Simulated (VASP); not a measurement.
# Counting the atoms in a cell of Au

Gold (Au), cubic, space group Fm3̄m (No. 225), a = 4.074 Å. The picture shows the structure after relaxing cell and atoms with PBEsol in VASP.

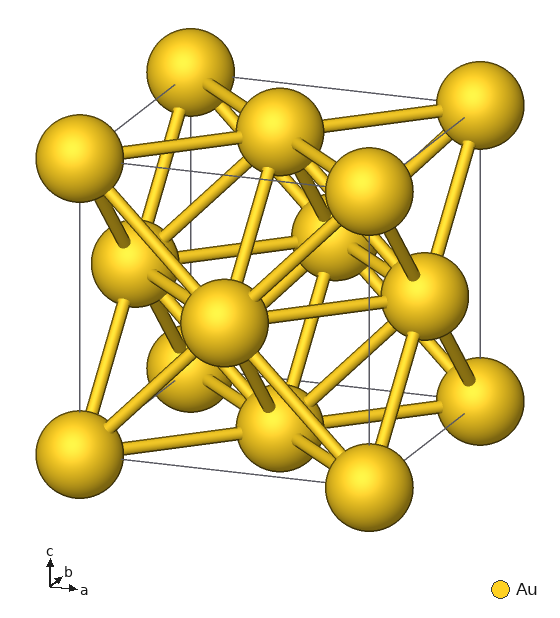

The picture shows more atoms than one cell owns: a corner is shared by eight cells, an edge by four and a face by two. That gives:

| element | place | drawn | share of each | atoms |
| --- | --- | --- | --- | --- |
| Au | at a corner | 8 | 1/8 | 1 |
| Au | on a face | 6 | 1/2 | 3 |

So the cell holds 4 Au.

Its volume is 67.61 Å³ and the atoms in it weigh 787.87 u, so the density is 787.87 × 1.6605 / 67.61 = 19.35 g/cm³.

The run (VASP, cell relaxation, PBEsol, spin-orbit, Au, 1 atom, k-mesh 16×16×16, cutoff 450 eV) took 17 s on 4 MPI ranks of Intel Xeon 6975P-C (Granite Rapids), shared host.
